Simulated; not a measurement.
# Sn4As3: properties of a relaxed candidate, part 3 of 4

The task, for Sn4As3: see whether it has a gap, which orbitals make up the states near it and how charge is shared, see how the gap depends on the functional and measure the bulk modulus from energies at several volumes.

DFT PBE, scalar-relativistic, plane waves, PAW.

## (5) The cell scaled to 0.97 of its volume

File input.yaml:

```yaml
crystal:
  lattice:
    - [2.0523136539, 1.1849038406, 12.1598293283]
    - [-2.0523136539, 1.1849038406, 12.1598293283]
    - [0.0, -2.3698076812, 12.1598293283]
  atoms:
    - { symbol: Sn, position: [0.8649493921, 0.8649493921, 0.8649493921] }
    - { symbol: Sn, position: [0.1350506079, 0.1350506079, 0.1350506079] }
    - { symbol: Sn, position: [0.7108163199, 0.7108163199, 0.7108163199] }
    - { symbol: Sn, position: [0.2891836801, 0.2891836801, 0.2891836801] }
    - { symbol: As, position: [0.0, 0.0, 0.0] }
    - { symbol: As, position: [0.5703831885, 0.5703831885, 0.5703831885] }
    - { symbol: As, position: [0.4296168115, 0.4296168115, 0.4296168115] }
basis:
  ecutwfc: 420
kpoints:
  mp_grid: { grid: [12, 12, 12] }
hamiltonian:
  xc: pbe
scf:
  occupations: { method: gaussian, width: 0.1 }
output:
  forces: true
  stress: true
  eigenvalues: true
relax:
  adjacent_minimum: "off"
  f_tol: 0.01
  max_steps: 30
  cell: { stress_tol: 0.1, fix: [volume] }
```

On the command line:

```console
$ dft run input.yaml --threads 1 --pin off --max-ram 2560MiB --backend cpu --events-out ev --progress --plain --runs-dir out
```

What it wrote:

```text
Warning: RAYON_NUM_THREADS=1 ignored (pool sized by the plan → 1); use --threads N
basis.fft_grid_basis auto: the FFT boxes are laid along the combinations [[1, 0, -1], [0, 1, -1], [0, 0, 1]] of the cell's own vectors, 4.105, 4.105 and 12.389 Å long. The dense box has 30×30×90 points. Along the cell's own vectors, as sized, it would have 90×90×90, 9.00 times as many. Of the 12 symmetry operations that the crystal satisfies within crystal.symmetry.tolerance (time reversal apart; of a slab, those that keep its plane) the dense box along the cell's own vectors carries 12, and the one as laid loses 8 of those. basis.fft_grid_basis: typed keeps the cell's own vectors: state it where this run's energies or levels are differenced outside the engine with another run's, or held beside a run that keeps those vectors.
Engine: dft, x86_64-unknown-linux-gnu
Pseudopotentials: kind: paw
Pseudopotential: Sn, paw, valence charge 14, recommended cutoff 420 eV (normal), Sn.paw
Pseudopotential: As, paw, valence charge 15, recommended cutoff 420 eV (normal), As.paw
Functional definition: PBE
  parameter kappa = 0.804
  parameter beta = 0.06672455060314922
  exchange = pbe_x(kappa = kappa, mu = beta*pi^2/3)
  correlation = pbe_c(beta = beta)
Crystal: 7 atoms, lattice volume = 177.421 Å³
Basis set: ecut = 420 eV, 3413 PW (Γ), FFT grids on a1−a3, a2−a3, a3, exchange–correlation on 60×60×180 points (8 copies of the dense FFT grid, shifted against one another)
Bands: 61, of which v1, the nominal top of the filled ones, is band 51 counted from 1 (50 counted from 0)
Symmetry: 12 space group operations
Space group: R-3m (ITA 166), of the structure as read, at distance tolerance 5.6e-5 Å
k-points: 189 of 1728
Non-local potential: Sn, projectors of the file, l = 0: 2, l = 1: 2, l = 2: 2, l = 3: 2
Non-local potential: As, projectors of the file, l = 0: 2, l = 1: 2, l = 2: 3, l = 3: 1
PAW form: soft (Blöchl's): semilocal exchange-correlation on the pseudo side does not see the compensation charge
PAW one-centre angular grid: Sn, 590 points (default); XC on 64 Gauss nodes
PAW one-centre angular grid: As, 590 points (default); XC on 64 Gauss nodes
Initial density: superposition of atomic densities (neutral atoms: chi_scale 0, normalization atom), corrected by the library's trained network
Initial wavefunctions: pseudopotential atomic-orbital guess
Functional: x = pbe(κ = 0.804, μ = 0.2195149727645171), c = pbe(β = 0.06672455060314922)
SCF iter   1: F=—  HF=-38665.757858 eV  |F-HF|=—  |Δ(HF+E_count)|=         —  Δρ=1.22e-3  dr2=3.94e-3  ethr=1.77e-3  ⟨swp⟩=6.8  Hψ=45069  notcnv=0  defer=24
preconditioner: auto → Kerker (q_TF=auto, 2.484 Å⁻¹)  [metal: Δε(μ)=0.004 eV  Ē_g=17.472 eV  σ=0.100 eV  W_gap=0.03  n_scr=50 (ndim 8)  ℏωp=23.5 eV  f_vac=0.001  D(μ)=2.39/eV (n_scr^D=6)]
SCF iter   2: F=—  HF=-38665.754195 eV  |F-HF|=—  |Δ(HF+E_count)|=   3.66e-3  Δρ=6.84e-4  dr2=1.32e-3  ethr=3.90e-6  ⟨swp⟩=2.0  Hψ=19533  notcnv=0  defer=32
SCF iter   3: F=—  HF=-38665.754119 eV  |F-HF|=—  |Δ(HF+E_count)|=   7.55e-5  Δρ=3.12e-4  dr2=2.78e-4  ethr=1.31e-6  ⟨swp⟩=2.3  Hψ=17891  notcnv=0  defer=32
SCF iter   4: F=—  HF=-38665.754076 eV  |F-HF|=—  |Δ(HF+E_count)|=   4.38e-5  Δρ=1.43e-4  dr2=5.26e-5  ethr=2.75e-7  ⟨swp⟩=2.0  Hψ=20348  notcnv=0  defer=32
SCF iter   5: F=—  HF=-38665.754080 eV  |F-HF|=—  |Δ(HF+E_count)|=   4.65e-6  Δρ=6.26e-5  dr2=9.82e-6  ethr=5.21e-8  ⟨swp⟩=2.0  Hψ=17894  notcnv=0  defer=32
SCF iter   6: F=—  HF=-38665.754080 eV  |F-HF|=—  |Δ(HF+E_count)|=   5.37e-8  Δρ=2.04e-5  dr2=1.29e-6  ethr=9.72e-9  ⟨swp⟩=2.0  Hψ=20353  notcnv=0  defer=32
SCF iter   7: F=—  HF=-38665.754081 eV  |F-HF|=—  |Δ(HF+E_count)|=   2.17e-7  Δρ=8.75e-6  dr2=1.88e-7  ethr=1.28e-9  ⟨swp⟩=2.0  Hψ=20355  notcnv=0  defer=32
SCF iter   8: F=-38665.754081 eV  HF=-38665.754081 eV  |F-HF|=4.64e-9  |Δ(HF+E_count)|=   5.95e-9  Δρ=2.89e-6  dr2=2.92e-8  ethr=9.90e-11  ⟨swp⟩=9.4  Hψ=48094  notcnv=0
SCF 1 converged in 8 iterations: F = -38665.754081 eV  dr2 = 2.92e-8
relax step   1: F+E_penalty+E_count = -38665.75408060 eV  Δ(F+E_penalty+E_count) = +0.000e0 eV  max|allowed force component| = 1.533e-1 eV/Å  Δτ_max = 0.0000 Å  P = +1.814 GPa  Ω = 177.421 Å³  fix = [volume]  reactions: volume +1.814 GPa  (8 SCF iters, dr2 threshold 1.00e-7 eV, accepted)
Initial density: handed on by an earlier stage of this run
Initial wavefunctions: those handed on with the density
iter 1 solved again at ethr=7.80e-6 eV; its pass at ethr=3.10e-3 eV (dr2=7.88e-3 eV) is discarded
SCF iter   1: F=—  HF=-38665.752310 eV  |F-HF|=—  |Δ(HF+E_count)|=         —  Δρ=2.14e-3  dr2=8.99e-3  ethr=7.80e-6  ⟨swp⟩=2.2  Hψ=52746  notcnv=0
preconditioner: auto → Kerker (q_TF=auto, 2.484 Å⁻¹)  [metal: Δε(μ)=0.007 eV  Ē_g=17.458 eV  σ=0.100 eV  W_gap=0.04  n_scr=50 (ndim 8)  ℏωp=23.5 eV  f_vac=0.000  D(μ)=2.41/eV (n_scr^D=6)]
SCF iter   2: F=—  HF=-38665.751475 eV  |F-HF|=—  |Δ(HF+E_count)|=   8.35e-4  Δρ=1.21e-3  dr2=3.86e-3  ethr=7.80e-6  ⟨swp⟩=1.0  Hψ=11529  notcnv=0
SCF iter   3: F=—  HF=-38665.751168 eV  |F-HF|=—  |Δ(HF+E_count)|=   3.06e-4  Δρ=1.91e-4  dr2=4.31e-4  ethr=3.82e-6  ⟨swp⟩=1.7  Hψ=14133  notcnv=0
SCF iter   4: F=—  HF=-38665.751151 eV  |F-HF|=—  |Δ(HF+E_count)|=   1.75e-5  Δρ=1.06e-4  dr2=9.91e-5  ethr=4.26e-7  ⟨swp⟩=2.1  Hψ=18796  notcnv=0
SCF iter   5: F=—  HF=-38665.751140 eV  |F-HF|=—  |Δ(HF+E_count)|=   1.09e-5  Δρ=4.77e-5  dr2=2.37e-5  ethr=9.82e-8  ⟨swp⟩=2.0  Hψ=14802  notcnv=0
SCF iter   6: F=—  HF=-38665.751139 eV  |F-HF|=—  |Δ(HF+E_count)|=   5.35e-7  Δρ=2.30e-5  dr2=2.70e-6  ethr=2.35e-8  ⟨swp⟩=2.0  Hψ=18386  notcnv=0
SCF iter   7: F=-38665.751139 eV  HF=-38665.751139 eV  |F-HF|=2.48e-8  |Δ(HF+E_count)|=   3.05e-7  Δρ=5.78e-6  dr2=1.59e-7  ethr=6.93e-10  ⟨swp⟩=7.1  Hψ=45011  notcnv=0
SCF 2 converged in 7 iterations: F = -38665.751139 eV  dr2 = 1.59e-7
relax step   2: F+E_penalty+E_count = -38665.75113946 eV  Δ(F+E_penalty+E_count) = +2.941e-3 eV  max|allowed force component| = 1.923e-1 eV/Å  Δτ_max = 0.0660 Å  P = +1.271 GPa  Ω = 177.421 Å³  fix = [volume]  (7 SCF iters, dr2 threshold 7.00e-7 eV, rejected (line search))
iter 1 solved again at ethr=4.84e-6 eV; its pass at ethr=3.10e-3 eV (dr2=4.89e-3 eV) is discarded
SCF iter   1: F=—  HF=-38665.760090 eV  |F-HF|=—  |Δ(HF+E_count)|=         —  Δρ=1.46e-3  dr2=4.48e-3  ethr=4.84e-6  ⟨swp⟩=2.0  Hψ=47504  notcnv=0
preconditioner: auto → Kerker (q_TF=auto, 2.484 Å⁻¹)  [metal: Δε(μ)=0.003 eV  Ē_g=17.467 eV  σ=0.100 eV  W_gap=0.02  n_scr=50 (ndim 8)  ℏωp=23.5 eV  f_vac=0.001  D(μ)=2.47/eV (n_scr^D=6)]
SCF iter   2: F=—  HF=-38665.759710 eV  |F-HF|=—  |Δ(HF+E_count)|=   3.80e-4  Δρ=8.24e-4  dr2=2.06e-3  ethr=4.43e-6  ⟨swp⟩=1.0  Hψ=11529  notcnv=0
SCF iter   3: F=—  HF=-38665.759547 eV  |F-HF|=—  |Δ(HF+E_count)|=   1.63e-4  Δρ=1.22e-4  dr2=2.39e-4  ethr=2.04e-6  ⟨swp⟩=1.1  Hψ=11550  notcnv=0
SCF iter   4: F=—  HF=-38665.759532 eV  |F-HF|=—  |Δ(HF+E_count)|=   1.48e-5  Δρ=7.38e-5  dr2=4.33e-5  ethr=2.37e-7  ⟨swp⟩=2.2  Hψ=20638  notcnv=0
SCF iter   5: F=—  HF=-38665.759525 eV  |F-HF|=—  |Δ(HF+E_count)|=   7.27e-6  Δρ=3.06e-5  dr2=9.69e-6  ethr=4.29e-8  ⟨swp⟩=2.1  Hψ=20345  notcnv=0
SCF iter   6: F=—  HF=-38665.759525 eV  |F-HF|=—  |Δ(HF+E_count)|=   5.93e-8  Δρ=1.67e-5  dr2=1.41e-6  ethr=9.60e-9  ⟨swp⟩=2.0  Hψ=15227  notcnv=0
SCF iter   7: F=—  HF=-38665.759544 eV  |F-HF|=—  |Δ(HF+E_count)|=   2.00e-5  Δρ=4.70e-6  dr2=7.74e-8  ethr=1.39e-9  ⟨swp⟩=2.0  Hψ=13847  notcnv=0
SCF iter   8: F=—  HF=-38665.759545 eV  |F-HF|=—  |Δ(HF+E_count)|=   3.28e-8  Δρ=1.62e-6  dr2=1.63e-8  ethr=7.67e-11  ⟨swp⟩=2.0  Hψ=14867  notcnv=0
SCF iter   9: F=—  HF=-38665.759545 eV  |F-HF|=—  |Δ(HF+E_count)|=   2.46e-9  Δρ=6.86e-7  dr2=1.37e-9  ethr=1.61e-11  ⟨swp⟩=2.1  Hψ=20025  notcnv=0
SCF iter  10: F=—  HF=-38665.759545 eV  |F-HF|=—  |Δ(HF+E_count)|=  8.88e-10  Δρ=3.56e-7  dr2=6.17e-10  ethr=1.00e-12  ⟨swp⟩=5.1  Hψ=43583  notcnv=0
SCF iter  11: F=-38665.759545 eV  HF=-38665.759545 eV  |F-HF|=2.91e-11  |Δ(HF+E_count)|=  1.09e-10  Δρ=1.41e-7  dr2=8.56e-11  ethr=1.00e-12  ⟨swp⟩=4.6  Hψ=35894  notcnv=0
SCF 3 converged in 11 iterations: F = -38665.759545 eV  dr2 = 8.56e-11
relax step   3: F+E_penalty+E_count = -38665.75954452 eV  Δ(F+E_penalty+E_count) = -5.464e-3 eV  max|allowed force component| = 4.926e-3 eV/Å  Δτ_max = 0.0242 Å  P = +1.495 GPa  Ω = 177.421 Å³  energy of the carried Pulay correction = +3.734e-17 eV  fix = [volume]  reactions: volume +1.495 GPa  (11 SCF iters, accepted)
Initial wavefunctions: pseudopotential atomic-orbital guess (no wavefunctions were taken with the density)
iter 1 solved again at ethr=2.28e-7 eV; its pass at ethr=3.10e-3 eV (dr2=2.31e-4 eV) is discarded
SCF iter   1: F=—  HF=-38665.759493 eV  |F-HF|=—  |Δ(HF+E_count)|=         —  Δρ=4.25e-6  dr2=6.75e-9  ethr=2.28e-7  ⟨swp⟩=3.0  Hψ=69954  notcnv=0
eigensolver tolerance schedule: the retry pair's looser diagonalisation over-reported the residual by 34173.82 of it (diagonalisation noise at an unbounded share of the residual, at the tolerance the schedule requests for it); recorded, not acted on — ethr = c·dr2/N_el stays at c = 1.0e-1
preconditioner: auto → Kerker (q_TF=auto, 2.484 Å⁻¹)  [metal: Δε(μ)=0.006 eV  Ē_g=17.465 eV  σ=0.100 eV  W_gap=0.03  n_scr=50 (ndim 8)  ℏωp=23.5 eV  f_vac=0.001  D(μ)=2.46/eV (n_scr^D=6)]
SCF iter   2: F=—  HF=-38665.759541 eV  |F-HF|=—  |Δ(HF+E_count)|=   4.78e-5  Δρ=2.27e-6  dr2=1.78e-9  ethr=6.69e-12  ⟨swp⟩=4.0  Hψ=29558  notcnv=0
SCF iter   3: F=—  HF=-38665.759541 eV  |F-HF|=—  |Δ(HF+E_count)|=   2.12e-8  Δρ=1.19e-6  dr2=4.80e-10  ethr=1.76e-12  ⟨swp⟩=2.9  Hψ=21098  notcnv=0
SCF iter   4: F=-38665.759541 eV  HF=-38665.759541 eV  |F-HF|=0.00e0  |Δ(HF+E_count)|=   7.55e-9  Δρ=1.19e-7  dr2=2.10e-11  ethr=1.00e-12  ⟨swp⟩=7.2  Hψ=42961  notcnv=0
SCF 4 converged in 4 iterations: F = -38665.759541 eV  dr2 = 2.10e-11
relax step   4: F+E_penalty+E_count = -38665.75954124 eV  Δ(F+E_penalty+E_count) = +3.288e-6 eV  max|allowed force component| = 4.928e-3 eV/Å  Δτ_max = 0.0000 Å  P = +1.494 GPa  Ω = 177.421 Å³  fix = [volume]  reactions: volume +1.494 GPa  stress off target by 2.22e-2 GPa on what of the cell is left free  SCF on the basis re-selected at this cell (its energy is not comparable with the rows above)  (4 SCF iters)
basis re-selected at this cell: Δ(F+E_penalty+E_count) = +3.288e-6 eV, ΔP = -0.000 GPa vs the last step (what re-selecting the basis moved, of the pressure what is left beyond the Pulay correction that the steps carried, after the strain that the cell walked since its last selection, with what the two solves' SCF thresholds leave and, on support functions, any second-order correction that the steps lacked; it is no measure of the basis error at this ecutwfc). This SCF's stress stands 2.22e-2 GPa from its target on what of the cell is left free (relax.cell.stress_tol is 1.00e-1 GPa) and its largest allowed force component is 4.93e-3 eV/Å (relax.f_tol is 1.00e-2 eV/Å): within both
SCF converged after 4 iterations
Free energy (F): -38665.759541 eV
Harris-Foulkes:  -38665.759541 eV  (|F-HF|=0.00e0)
Internal energy: -38665.747230 eV  (E = F + TS)
E sigma→0 (E₀):  -38665.753386 eV
Entropy (-TS):   -0.012311 eV (-1.759 meV/atom)
Fermi energy:    10.245680 eV
--- Per-component energies (eV) ---
  E_band       = -1050.856727
  E_kinetic    = 1053.675966
  E_local      = -8770.640638  (includes V_loc(G=0)·N_el)
  E_nonlocal   = -2141.846625
  E_hartree    = 5074.719191
  E_xc         = -1768.968912
  E_vxc        = -622.937461  (∫ρ·V_xc dr)
  E_paw        = -22046.964606  (= ΣΔE_a)
  E_vpaw       = -718.546423  (= ΣTr[D̂ρ^β])
  E_aug_tail   = 0.000021  (compensation charges beyond the density's cutoff)
  E_ewald      = -10065.721628
  E_smearing   = -0.012311  (= −TS)
  E_closure    = 0.000000  (closes the sum)
  Σ components = -38665.759541   (vs F -38665.759541, Δ=0.00e0)
--- Forces (eV/Å), atoms counted from 1 ---
  atom   1  Sn    -0.00000000    -0.00000000    -0.00221852
  atom   2  Sn     0.00000000     0.00000000     0.00221852
  atom   3  Sn     0.00000000     0.00000000     0.00492775
  atom   4  Sn    -0.00000000    -0.00000000    -0.00492775
  atom   5  As    -0.00000000     0.00000000    -0.00000000
  atom   6  As     0.00000000    -0.00000000     0.00152012
  atom   7  As    -0.00000000     0.00000000    -0.00152012
  max |Σ_I F_I| component: 4.63e-18 eV/Å
--- Stress (GPa, compression-positive) ---
        1.483262       0.000000      -0.000000
        0.000000       1.483262      -0.000000
       -0.000000      -0.000000       1.516608
  P = ⅓ Tr σ = 1.4944 GPa (14.944 kbar)
--- Band table (eV; the first three rows and the last of 189) ---
  k-point 0: bands = ["-25.2279", "-25.2279", "-25.2279", "-25.2279", "-25.2240", "-25.2239", "-25.2202", "-25.2202", "-25.2202", "-25.2202", "-25.1919", "-25.1919", "-25.1892", "-25.1810", "-25.1810", "-11.3355", "-11.3355", "-11.3266", "-11.3266", "-11.3207", "-11.3201", "-11.3199", "-11.3199", "-11.3066", "-11.3066", "-11.2856", "-11.2856", "-11.2334", "-11.2334", "-11.2242", "-11.1795", "-11.1795", "-11.1675", "-11.1479", "-11.1479", "-2.5102", "-1.8902", "-1.5869", "2.2218", "2.4154", "5.8754", "6.1758", "9.1283", "9.1283", "9.2351", "9.2351", "9.3476", "9.3476", "10.0412", "10.1453", "10.7640", "11.5206", "11.5206", "12.3870", "12.9848", "12.9848", "12.9956", "12.9956", "13.2180", "13.4779", "15.3896"]
  k-point 1: bands = ["-25.2279", "-25.2279", "-25.2279", "-25.2279", "-25.2239", "-25.2239", "-25.2202", "-25.2202", "-25.2201", "-25.2201", "-25.1919", "-25.1919", "-25.1892", "-25.1810", "-25.1810", "-11.3369", "-11.3346", "-11.3275", "-11.3260", "-11.3216", "-11.3201", "-11.3193", "-11.3179", "-11.3071", "-11.3063", "-11.2853", "-11.2848", "-11.2339", "-11.2314", "-11.2220", "-11.1806", "-11.1802", "-11.1692", "-11.1486", "-11.1474", "-2.4396", "-1.8273", "-1.5196", "2.2523", "2.5052", "5.6939", "6.0498", "8.4411", "8.6983", "8.8263", "8.8529", "9.0848", "9.3712", "10.4596", "10.6132", "10.7221", "11.6019", "11.7492", "11.8270", "12.4611", "12.4636", "13.4429", "13.6963", "13.9376", "14.4264", "14.6848"]
  k-point 2: bands = ["-25.2280", "-25.2280", "-25.2279", "-25.2279", "-25.2238", "-25.2238", "-25.2202", "-25.2202", "-25.2200", "-25.2200", "-25.1920", "-25.1919", "-25.1891", "-25.1810", "-25.1808", "-11.3407", "-11.3327", "-11.3301", "-11.3246", "-11.3231", "-11.3184", "-11.3168", "-11.3149", "-11.3079", "-11.3054", "-11.2842", "-11.2829", "-11.2354", "-11.2256", "-11.2155", "-11.1851", "-11.1817", "-11.1729", "-11.1500", "-11.1464", "-2.2304", "-1.6424", "-1.3249", "2.3731", "2.7120", "5.1789", "5.5935", "7.2451", "8.1763", "8.3806", "8.6190", "8.6457", "9.2947", "9.5461", "9.9276", "10.8449", "11.8095", "12.0536", "12.4841", "12.5050", "12.6981", "13.1425", "14.1194", "14.5523", "14.8380", "14.9436"]
  k-point 188: bands = ["-25.2279", "-25.2279", "-25.2279", "-25.2279", "-25.2239", "-25.2239", "-25.2202", "-25.2202", "-25.2202", "-25.2202", "-25.1919", "-25.1919", "-25.1892", "-25.1810", "-25.1810", "-11.3357", "-11.3357", "-11.3265", "-11.3265", "-11.3207", "-11.3201", "-11.3198", "-11.3198", "-11.3067", "-11.3067", "-11.2856", "-11.2856", "-11.2335", "-11.2335", "-11.2242", "-11.1795", "-11.1795", "-11.1675", "-11.1479", "-11.1479", "-2.4244", "-2.1527", "-1.3511", "1.5358", "3.8443", "4.2104", "7.3732", "9.1354", "9.1354", "9.2318", "9.2318", "9.2428", "9.3384", "9.3384", "10.5873", "10.7684", "11.8241", "11.8241", "12.0379", "12.0379", "12.4091", "12.8568", "14.2888", "14.2888", "14.3105", "14.5912"]
--- Relaxed structure (3 steps of the walk, 2 accepted, 1 SCFs on fresh bases) ---
  F+E_penalty+E_count = -38665.75954124 eV   max|allowed force component| = 4.928e-3 eV/Å   (the final SCF, on the basis selected at the relaxed cell)
  cell:  # Å, volume = 177.4212 Å³
    - [2.0562638626792515, 1.1871844946427652, 12.11315465116615]
    - [-2.0562638626792515, 1.1871844946427652, 12.11315465116615]
    - [-1.35373548870182e-35, -2.3743689892855304, 12.11315465116615]
  atoms:
    - { symbol: Sn, position: [0.8642867796238755, 0.8642867796238755, 0.8642867796238755] }
    - { symbol: Sn, position: [0.1357132203761244, 0.1357132203761244, 0.1357132203761244] }
    - { symbol: Sn, position: [0.711195679941204, 0.711195679941204, 0.711195679941204] }
    - { symbol: Sn, position: [0.28880432005879575, 0.28880432005879575, 0.28880432005879575] }
    - { symbol: As, position: [6.793342042734762e-21, 6.793342042734757e-21, 6.793342042734712e-21] }
    - { symbol: As, position: [0.5705106867444554, 0.5705106867444554, 0.5705106867444554] }
    - { symbol: As, position: [0.42948931325554424, 0.42948931325554424, 0.42948931325554424] }
```

It took 7.1 min on 1 thread of Intel Xeon Platinum 8259CL at 2.50GHz (Skylake/Cascade Lake), shared host; peak memory 1.5 GiB.

Step by step:

| step | energy from step 1 (eV/cell) | largest force component (eV/Å) | pressure (GPa) | volume (Å³) |
| --- | --- | --- | --- | --- |
| 1 | 0.0000 | 0.1533 | 1.81 | 177.42 |
| 2 | 0.0029 | 0.1923 | 1.27 | 177.42 |
| 3 | -0.0055 | 0.0049 | 1.49 | 177.42 |
| 4 | -0.0055 | 0.0049 | 1.49 | 177.42 |

Step 1 is the start. Step 4 repeats the geometry before it on a plane-wave basis chosen anew for that cell, so its energy need not be comparable with the rows above. Step 2 was tried and not accepted.

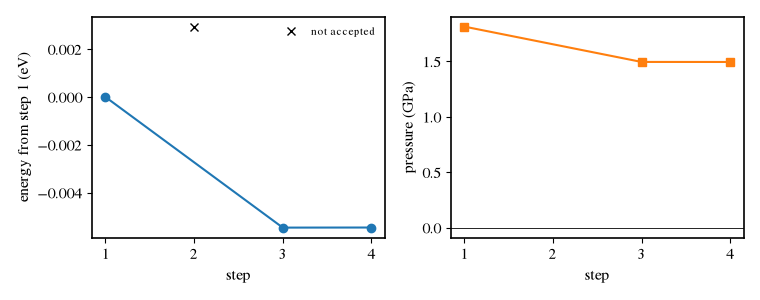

Energy and pressure along the relaxation.

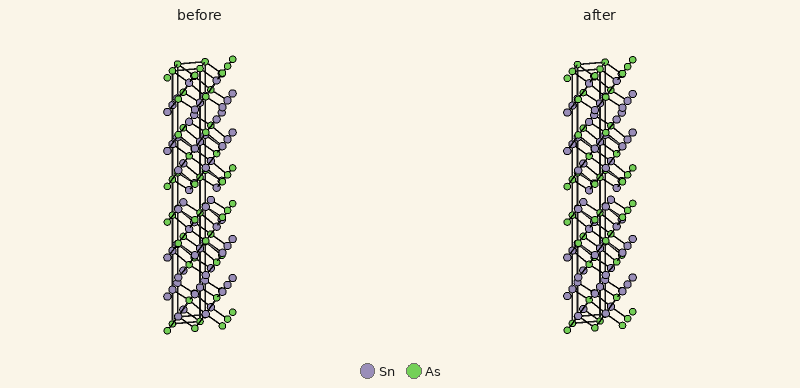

The structure before (left) and after (right) the relaxation, drawn at the same scale.

Lengths and angles in the start's conventional setting:

|  | before | after | change |
| --- | --- | --- | --- |
| a (Å) | 4.105 | 4.113 | +0.2 % |
| b (Å) | 4.105 | 4.113 | +0.2 % |
| c (Å) | 36.479 | 36.339 | -0.4 % |
| volume (Å³/atom) | 25.35 | 25.35 | 0.0 % |
| shortest distance (Å) | 2.760 | 2.776 | +0.6 % |
| space group (0.01 Å) | R-3m | R-3m | same |

The run keeps the 12 symmetry operations of the start, so it could not have lowered the symmetry.

## (6) A further run, with the input changed

File input.yaml:

```yaml
crystal:
  lattice:
    - [2.0562638627, 1.1871844946, 12.1131546512]
    - [-2.0562638627, 1.1871844946, 12.1131546512]
    - [0.0, -2.3743689893, 12.1131546512]
  atoms:
    - { symbol: Sn, position: [0.8642867796, 0.8642867796, 0.8642867796] }
    - { symbol: Sn, position: [0.1357132204, 0.1357132204, 0.1357132204] }
    - { symbol: Sn, position: [0.7111956799, 0.7111956799, 0.7111956799] }
    - { symbol: Sn, position: [0.2888043201, 0.2888043201, 0.2888043201] }
    - { symbol: As, position: [0.0, 0.0, 0.0] }
    - { symbol: As, position: [0.5705106867, 0.5705106867, 0.5705106867] }
    - { symbol: As, position: [0.4294893133, 0.4294893133, 0.4294893133] }
basis:
  ecutwfc: "40 Ry/bohr"
kpoints:
  mp_grid: { grid: [12, 12, 12] }
hamiltonian:
  xc: pbe
scf:
  occupations: { method: gaussian, width: 0.1 }
  max_iter: 100
output:
  forces: true
  eigenvalues: true
  stress: true
```

On the command line:

```console
$ dft run input.yaml --threads 1 --pin off --max-ram 2560MiB --backend cpu --events-out ev --progress --plain --runs-dir out
```

What it wrote:

```text
Error: YAML parse error: error: line 15 column 12: unknown unit factor `Ry/bohr`
  --> <input>:15:12
   |
13 |     - { symbol: As, position: [0.4294893133, 0.4294893133, 0.4294893133] }
14 | basis:
15 |   ecutwfc: "40 Ry/bohr"
   |            ^ unknown unit factor `Ry/bohr`
16 | kpoints:
17 |   mp_grid: { grid: [12, 12, 12] }
   |
```

Run time: 0.03 s. Hardware: 1 thread of Intel Xeon Platinum 8259CL at 2.50GHz (Skylake/Cascade Lake), shared host; peak memory 0.028 GiB.

## (7) Diagnosis

The run ended at the input check. The line that matters: «line 15 column 12: unknown unit factor `Ry/bohr`»

In the input, basis.ecutwfc is 40 Ry/bohr. The unit is at fault.

What to do: set basis.ecutwfc to 420.

(Continued in part 4 of 4.)
